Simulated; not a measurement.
System: CO₂, space group I-42d (No. 122).

Input file:
```
crystal:
  lattice:
    - [-1.9548127153, 1.9548127153, 2.9673315043]
    - [1.9548127153, -1.9548127153, 2.9673315043]
    - [1.9548127153, 1.9548127153, -2.9673315043]
  atoms:
    - { symbol: C, position: [0.0, 0.0, 0.0] }
    - { symbol: C, position: [0.75, 0.25, 0.5] }
    - { symbol: O, position: [0.375, 0.2923507872, 0.4173507872] }
    - { symbol: O, position: [0.7076492128, 0.125, 0.0826492128] }
    - { symbol: O, position: [0.875, 0.9576492128, 0.5826492128] }
    - { symbol: O, position: [0.0423507872, 0.625, 0.9173507872] }
kpoints:
  mp_grid: { grid: [8, 8, 8] }
hamiltonian:
  xc: r2scan
scf:
  occupations: { method: fixed }
dielectric: {}
```

Run as:
```bash
dft run input.yaml --threads 4 --pin off --max-ram 7372MiB --backend cpu --events-out ev --progress --plain --runs-dir out
```

Calculation: Born effective charges by linear response at the zone centre, in units of the proton charge, Cartesian axes of the given cell; DFT, r2SCAN, plane waves, PAW. Level: r2SCAN, no spin polarisation.

periodic directions 3; potentials PAW; wave cutoff 500 eV; k mesh 8×8×8.

What does the calculation give for the mean Born effective charge of each atom? The cases: C 1; C 2; O 1; O 2; O 3; O 4.

C 1 and C 2 share the largest size, 2.91 e, and the charges add up to 0.00 e. O 1, O 2, O 3 and O 4 are equally anisotropic; for O 1: its diagonal components run from −1.98 to −0.95 e.

```
atom  mean Born effective charge (e)  Born charge xx (e)  Born charge zz (e)
 C 1                            2.91               2.924               2.877
 C 2                            2.91               2.924               2.877
 O 1                           -1.45              -0.948              -1.438
 O 2                           -1.45              -1.976              -1.438
 O 3                           -1.45              -0.948              -1.438
 O 4                           -1.45              -1.976              -1.438
```

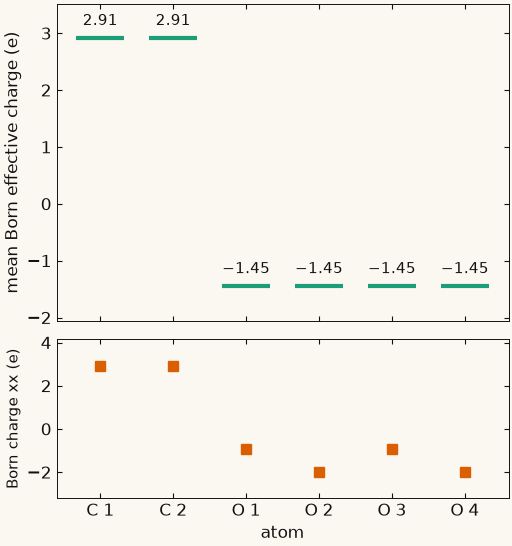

Run time: the run behind this (6 atoms in its input) needed 76 s of wall time on 4 threads of Arm Neoverse V1, with a peak memory of 1.7 GiB. The host was shared, so the time is rough. The program was a development build.
